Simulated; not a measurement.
# Magnetic state of EuN from several starts, part 2 of 2

Does EuN prefer parallel or opposed moments?

Plane-wave spin-polarised DFT; first run at LDA with U = 3.6 eV on Eu f; each input names its own settings.

So far, largest site moment (μB): step 2 (run 1 (ferro +)) 6.29.

## (3) Order 2, typed as antiferro q=(0,1/2,1/2) +−

Level of this step: LDA with U = 3.6 eV on Eu f; plane-wave spin-polarised DFT, collinear, default PAW files, self-consistent single point.

Wavevectors q are in fractions of the reciprocal vectors of the first cell as typed.

Opposed moments come next; the k mesh has the same density, so that energies compare.

The cell is doubled to 4 atoms to hold this order.

File input.yaml:

```yaml
crystal:
  lattice:
    - [0.0, 2.507, 2.507]
    - [5.014, 0.0, 5.014]
    - [5.014, 2.507, 2.507]
  atoms:
    - { symbol: Eu, position: [0.0, 0.0, 0.0], spin: 7.0 }
    - { symbol: Eu, position: [0.0, 0.5, 0.0], spin: -7.0 }
    - { symbol: "N", position: [0.5, 0.0, 0.5] }
    - { symbol: "N", position: [0.5, 0.5, 0.5] }
magnetization:
  spin_polarized: true
kpoints:
  mp_grid: { grid: [10, 5, 10] }
hamiltonian:
  xc: lda
  hubbard: { sites: [{ species: Eu, l: f, u_eff: 3.6 }] }
scf:
  occupations: { method: fermi_dirac, width: 0.1 }
  lower_state_search: "off"
checkpoint:
  write: ground.run
  compress: false
  write_wavefunctions: false
  write_every: 100000
```

Launch:

```sh
$ dft run input.yaml --threads 2 --pin off --max-ram 5120MiB --backend cpu --events-out ev --progress --plain --runs-dir out
```

Numbers of over 12 decimals in the logs are rounded to 6 here.

The program printed:

```text
basis.fft_grid_basis auto: the FFT boxes are laid along the combinations [[1, 0, 0], [0, 1, -1], [-1, 0, 1]] of the cell's own vectors, 3.545, 3.545 and 5.014 Å long. The dense box has 24×24×36 points. Along the cell's own vectors, as sized, it would have 24×48×45, 2.50 times as many. basis.fft_grid_basis: typed keeps the cell's own vectors: state it where this run's energies or levels are differenced outside the engine with another run's, or held beside a run that keeps those vectors.
[...]
Crystal: 4 atoms, lattice volume = 63.026 Å³
Basis set: ecut = 420 eV, 1245 PW (Γ), FFT grids on a1, a2−a3, −a1+a3
Bands: 35, of which v1, the nominal top of the filled ones, is band 22 counted from 1 (21 counted from 0)
Symmetry: 16 space group operations
[...]
k-points: 63 of 500
[...]
Starting moments: Σ|m| = 14 μB on 2 of 4 sites
Starting magnetic order: antiferromagnet; a translation exchanges its spin sublattices: spin-degenerate at every k-point
[...]
SCF iter   1: F=—  HF=-17880.922217 eV  |F-HF|=—  |Δ(HF+E_count)|=         —  Δρ=2.57e-1 (↑2.57e-1 ↓2.57e-1)  dr2=2.17e1  dr2_m=3.48e1  M=0.000 μB ∫|m|=12.345 μB  β_m=1.00  ethr=3.10e-3  ⟨swp⟩=5.0  Hψ=7896  notcnv=0  defer=50
[...]
SCF iter  11: F=—  HF=-17881.683255 eV  |F-HF|=—  |Δ(HF+E_count)|=   2.39e-2  Δρ=7.33e-4 (↑7.33e-4 ↓7.33e-4)  dr2=6.25e-5  dr2_m=2.62e-4  M=0.000 μB ∫|m|=13.311 μB  β_m=0.30  ethr=1.31e-7  ⟨swp⟩=3.6  Hψ=4419  notcnv=0  defer=380
[...]
spin-set hold released at iteration 11 (site moments contracting): the magnetisation degrees of freedom join the quasi-Newton model from the next iteration; the mixer history was flushed
SCF iter  12: F=—  HF=-17881.695678 eV  |F-HF|=—  |Δ(HF+E_count)|=   1.24e-2  Δρ=1.07e-3 (↑1.07e-3 ↓1.07e-3)  dr2=3.06e-4  dr2_m=4.95e-4  M=0.000 μB ∫|m|=13.306 μB  β_m=0.65  ethr=1.31e-7  ⟨swp⟩=2.0  Hψ=3319  notcnv=0  defer=380
[...]
SCF iter  73: F=—  HF=-17881.698092 eV  |F-HF|=—  |Δ(HF+E_count)|=   1.79e-4  Δρ=1.81e-4 (↑1.81e-4 ↓1.81e-4)  dr2=3.81e-5  dr2_m=9.03e-6  M=0.000 μB ∫|m|=13.308 μB  ethr=6.08e-8  ⟨swp⟩=2.0  Hψ=6613  notcnv=0
[...]
iteration 73: the SCF's residuals had fallen too slowly under its mixing. It goes on by minimising its free energy, and can end on another state than longer mixing would; under `scf.algorithm: density_mixing` no SCF does so, but by `scf.convergence.dm_fallback`
SCF iter  74: F=—  HF=-17881.698103 eV  |F-HF|=—  |Δ(HF+E_count)|=   1.08e-5  Δρ=3.35e-5 (↑3.35e-5 ↓3.35e-5)  dr2=1.02e-6  dr2_m=3.39e-7  M=0.000 μB ∫|m|=13.311 μB  ethr=6.08e-8  ⟨swp⟩=7.5  Hψ=16712  notcnv=0
[...]
SCF iter  79: F=-17881.802418 eV  HF=-17881.802418 eV  |F-HF|=2.28e-8  |Δ(HF+E_count)|=  1.27e-10  Δρ=5.41e-6 (↑5.41e-6 ↓5.41e-6)  dr2=3.33e-8  dr2_m=5.15e-9  M=0.000 μB ∫|m|=13.038 μB  ethr=7.50e-11  ⟨swp⟩=2.3  Hψ=7876  notcnv=0
the search or the solves at the SCF's close seem to have found levels that the self-consistency loop had missed (the run counts 2). By its estimate they hold under 1e-12 electrons; where the run keeps them, the occupations were computed again with them
SCF 1 converged in 79 iterations: F = -17881.802418 eV  dr2 = 3.33e-8
[...]
SCF converged after 79 iterations
Magnetization: 0.0000 μB (22.0000 up, 22.0000 down)
Absolute magnetization: 13.0379 μB (∫|ρ↑−ρ↓|, with the PAW one-centre terms)
[...]
Per-site moments (μB) at R_I (Å): [(6.190147, 1.034138), (-6.190147, 1.034138), (0.133799, 1.034138), (-0.133799, 1.034138)]
Free energy (F): -17881.802418 eV
[...]
Internal energy: -17881.650451 eV  (E = F + TS)
E sigma→0 (E₀):  -17881.726434 eV
Entropy (-TS):   -0.151967 eV (-37.992 meV/atom)
Fermi energy:    13.035691 eV
[...]
--- Band table (eV; the first three rows and the last of 126) ---
  k-point 0 ↑: bands = [... 18 lower, 13.1385, 13.1385, 13.7256, 13.9460, 13.9526, 13.9526, 16.7433, 16.7433, ... 9 higher]
  k-point 1 ↑: bands = [... 18 lower, 12.7085, 12.9134, 13.3037, 13.6420, 13.6940, 14.4689, 16.7878, 16.9806, ... 9 higher]
  k-point 2 ↑: bands = [... 18 lower, 12.1705, 12.3782, 12.5654, 12.9856, 13.3048, 15.5275, 16.9466, 17.6050, ... 9 higher]
  k-point 62 ↓: bands = [... 18 lower, 12.4318, 12.4318, 12.4495, 12.4495, 13.0335, 16.2915, 16.2915, 18.3881, ... 9 higher]
Occupation matrices written to <dir>
```

The job ended after 53 s (2 threads of Arm Neoverse V1, shared host; peak memory 0.7 GiB; 1.7 min of CPU time).

Site moment by atom:

```tsv
atom	site moment (μB)
Eu1	6.19
Eu2	-6.19
N3	0.13
N4	-0.13
```

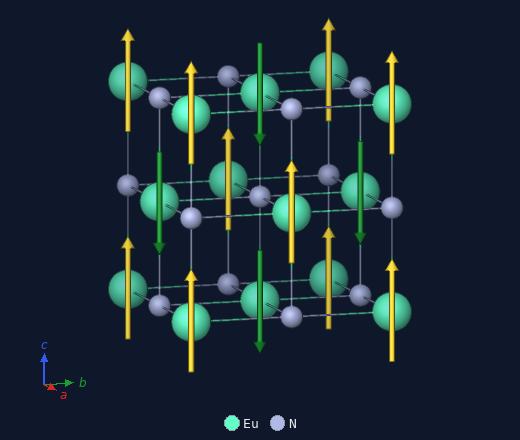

Site moment as arrows, the longest 6.19 μB. Up and down stand for the sign. Arrows give size and sign along the axis of quantisation, drawn up and down the page. The two directions have two colours. Some periodic images of atoms are drawn too.

The run ends antiferromagnetic, with moments up to 6.19 μB, 18.7 meV an atom above the first run in free energy.

## (4) Order 3, typed as antiferro q=(0,0,1/2) +−

The density is converged from the given moments; the state reached depends on that start.

The cell is doubled to 4 atoms to hold this order.

This run holds the same structure in another cell (b 7.091 → 3.545 Å, c 6.141 → 7.091 Å, α 30.0 → 60.0°, β 54.7 → 60.0°).

input.yaml, the sections that differ from step 3:

```yaml
crystal:
  lattice:
    - [0.0, 2.507, 2.507]
    - [2.507, 0.0, 2.507]
    - [5.014, 5.014, 0.0]
  atoms:
    - { symbol: Eu, position: [0.0, 0.0, 0.0], spin: 7.0 }
    - { symbol: Eu, position: [0.0, 0.0, 0.5], spin: -7.0 }
    - { symbol: "N", position: [0.5, 0.5, 0.25] }
    - { symbol: "N", position: [0.5, 0.5, 0.75] }
kpoints:
  mp_grid: { grid: [10, 10, 5] }
# magnetization, hamiltonian, scf, checkpoint: as in step 3
```

The program printed:

```text
[...]
Crystal: 4 atoms, lattice volume = 63.026 Å³
Basis set: ecut = 420 eV, 1219 PW (Γ)
Bands: 35, of which v1, the nominal top of the filled ones, is band 22 counted from 1 (21 counted from 0)
Symmetry: 12 space group operations
[...]
k-points: 58 of 500
[...]
Starting moments: Σ|m| = 14 μB on 2 of 4 sites
[...]
Per-site moments (μB) at R_I (Å): [(6.299663, 1.034138), (-6.299663, 1.034138), (-1.0700863382450874e-16, 1.034138), (7.152693841143247e-17, 1.034138)]
Free energy (F): -17881.754639 eV
[...]
Internal energy: -17881.582567 eV  (E = F + TS)
E sigma→0 (E₀):  -17881.668603 eV
Entropy (-TS):   -0.172072 eV (-43.018 meV/atom)
Fermi energy:    12.976209 eV
[...]
Occupation matrices written to <dir>
[key lines of the parts left out:]
SCF converged after 24 iterations
Magnetization: 0.0000 μB (22.0000 up, 22.0000 down)
```

It took 9.3 s on 2 threads; peak memory 0.5 GiB; 18 s of CPU time.

Site moment by atom:

```tsv
atom	site moment (μB)
Eu1	6.30
Eu2	-6.30
N3	0.00
N4	0.00
```

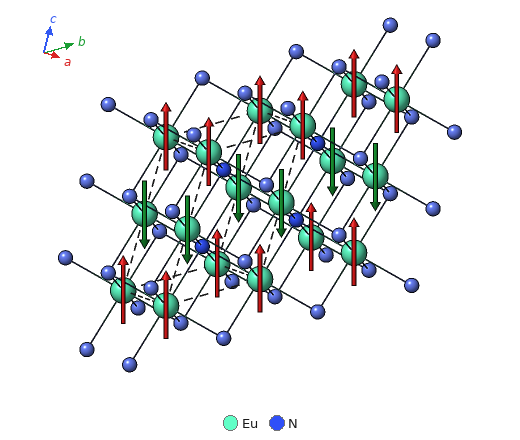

Site moment as arrows, the longest 6.30 μB. Up and down stand for the sign. Arrows give size and sign along the axis of quantisation, drawn up and down the page. The two directions have two colours. 1×2×1 cells are drawn. Some periodic images of atoms are drawn too.

The run ends antiferromagnetic, with moments up to 6.30 μB, 30.6 meV an atom above the first run in free energy.

## (5) Ranking

Lowest of the starts tried; no proof of the ground state. Ranking, by row:

```tsv
typed order	final state	order kept	energy over the lowest (meV an atom)	energy (meV a magnetic atom)	largest moment (μB)	net moment (μB a cell)	atoms
ferro +	ferromagnetic	yes	0	0	6.293	6.017	2
antiferro q=(0,1/2,1/2) +-	antiferromagnetic	yes	18.68	37.36	6.19	0	4
antiferro q=(0,0,1/2) +-	antiferromagnetic	yes	30.62	61.25	6.3	0	4
```

## (6) Do the couplings give these energies?

Couplings from a run on the lowest state (constrained moments), the nearest shells, then any above a tenth of the largest J:

```tsv
pair	distance (Å)	mean J (meV)	range within the shell (meV)
Eu–Eu	3.55	6.77	0
Eu–Eu	5.01	1.15	0
Eu–Eu	6.14	0.171	0
Eu–Eu	7.09	-0.234	0
Eu–Eu	7.93	-0.535	0
Eu–Eu	8.68	0.0109	0
Eu–Eu	9.38	-0.00513	0
Eu–Eu	10.03	-0.690	0
```

With E = −Σ J e·e over ordered pairs, summed pair by pair out to 11.21 Å, the orders cost (meV a magnetic atom):

```tsv
typed order	self-consistent	from the couplings
ferro +	0.0	0.0
antiferro q=(0,1/2,1/2) +-	37.4	93.5
antiferro q=(0,0,1/2) +-	61.2	80.6
```

## (7) Outcome

| Property | Result |
| --- | --- |
| lowest state found | ferromagnetic (typed ferro +) |
| largest site moment in that state | 6.29 μB |
| net moment a cell in that state | 6.02 μB |
| next state | antiferromagnetic, 37.4 meV a magnetic atom higher |

Of the runs that finished, the ferromagnetic state from the start «ferro +» lies lowest, with moments up to 6.29 μB, 37 meV a magnetic atom below the next, an antiferromagnetic state. The moments on Eu change by no more than 2 % between the orders, so they keep their size. A coupling run on the lowest state with moments reads a negative rotation (-0.47 meV a cell at q = (0.00, 0.00, 0.08) of its cell, a point of a coarse mesh), so another order, collinear or not, may lie lower; for orders in the ranking the self-consistent energies outweigh this reading. The couplings rank the orders otherwise than the self-consistent runs; why was not tested.

**Limits.** Only free energies at a smearing of 0.1 eV are compared; with states at the Fermi level the differences shift at zero width. Only 3 distinct end states were reached, which is no proof of the ground state: further patterns and wavevectors are not in the ranking. The cell is a database entry; whether it is the phase that this substance takes at low temperature was not checked, so the results belong to this structure alone. The program's own search for lower states was off in the run that this rests on. Open f shells have many stationary orbital fillings and no spin–orbit coupling acts here, so the state need not be the lowest and spin-only moments miss the orbital part.

[Logs and program files are shortened in this print: banners, set-up blocks, solver, clock and traceback lines can be left out without a mark of their own.]

[Logs are printed without paths, hosts, clocks, repeated set-up lines and the standing remarks that a program may print on its own settings, such as how far it seeks lower states.]

[Hosts, paths, dates, database ids (printed as entryN), source tags and the programs' standing remarks are cut or masked in the printed files.]

[Where a cell is said to come from a database of computed structures, the database is the Materials Project.]
